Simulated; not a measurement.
# CrO₂: which moments are parallel?

CrO₂, tetragonal, space group P4₂/mnm (No. 136). Collinear spins, PBE+U. Red arrows stand for moments up, blue ones for moments down; the arrows' direction in space is only a way to draw them. Other atoms are drawn small. Thin lines mark a cell that repeats in the calculation.

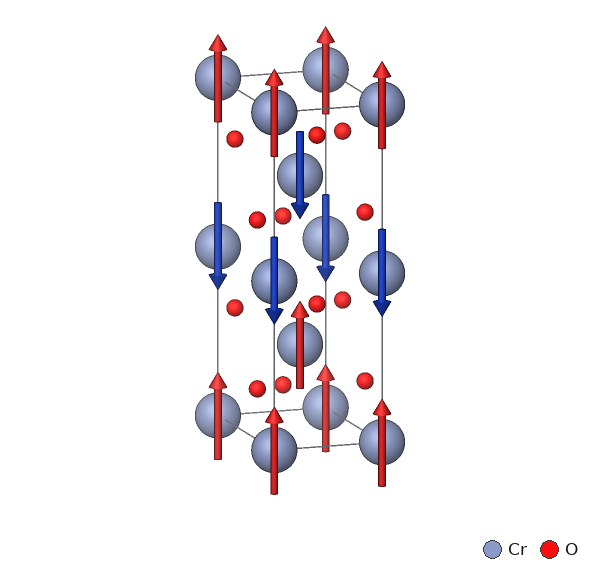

The Cr atoms carry 1.90 μB each, as the program attributes them to the atoms. Weaker moments, up to 0.24 μB on O, have no arrow. Counted once each, as many moments point up as down, so the order is antiferromagnetic; the picture shows some atoms more than once. Seen from any one Cr atom, both Cr at 2.92 Å are parallel; of the 8 Cr at 3.45 Å, 4 are parallel and 4 antiparallel; of the 4 Cr at 4.42 Å, 2 are parallel and 2 antiparallel. One run doesn't tell whether another order has a lower energy.

Measured cost: 32 s on 4 threads of Arm Neoverse V2, shared host (SCF, PBE+U, spin-polarised, CrO2, 12 atoms, k-mesh 8×4×10, cutoff 420 eV).
